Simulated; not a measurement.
# The band structure of PbSe

PbSe, orthorhombic, space group Cmcm (No. 63); a = 4.196 Å, b = 11.654 Å and c = 4.368 Å. The plot shows bands computed with LDA (a plane-wave cutoff of 420 eV and 8 × 8 × 6 k-points). Dots are the computed points. Zero is the top of the valence band.

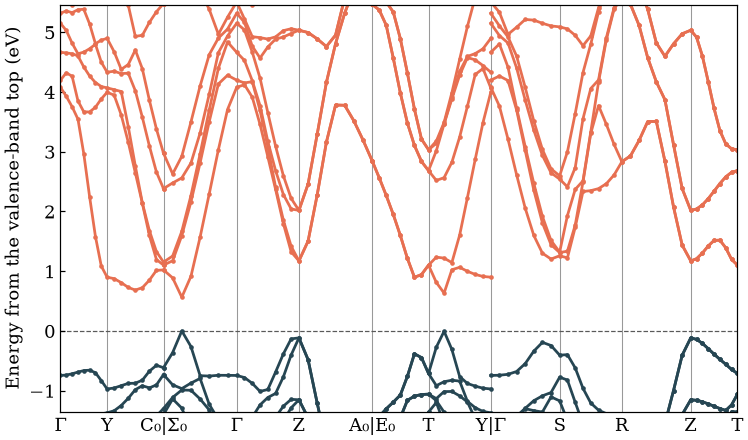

Both band edges lie between Σ₀ and Γ (about 25 % of the way from Σ₀) on this path. The smallest gap on the path, 0.56 eV, is a vertical one to within 0.01 eV. Another maximum, between T and Y (about 25 % of the way from T), lies only 6 meV lower. No spin–orbit coupling is included, which for Pb changes the bands noticeably. This is not the usual form of PbSe, which has the space group Fm3̄m.

| point | highest filled (eV) | lowest empty (eV) | difference (eV) |
| --- | --- | --- | --- |
| Γ | −0.75 | 4.08 | 4.82 |
| Y | −0.97 | 0.90 | 1.87 |
| C₀ | −0.61 | 1.02 | 1.64 |
| Σ₀ | −0.61 | 1.02 | 1.64 |
| Z | −0.12 | 1.17 | 1.29 |
| A₀ | −1.58 | 2.85 | 4.43 |
| E₀ | −1.58 | 2.85 | 4.43 |
| T | −0.71 | 1.10 | 1.81 |
| S | −0.40 | 1.26 | 1.66 |

Some of these levels lie outside the frame of the plot.

What the underlying runs cost (LDA, PbSe, 4 atoms, k-mesh 8×8×6, cutoff 420 eV), all on 2 threads of AMD EPYC 9R45 (Zen 5), shared host:

| run | dense mesh | wall time |
| --- | --- | --- |
| cell relaxation | – | 9.3 s |
| SCF, dense-mesh levels and bands, from a saved state | 14×14×12 | 11 s |
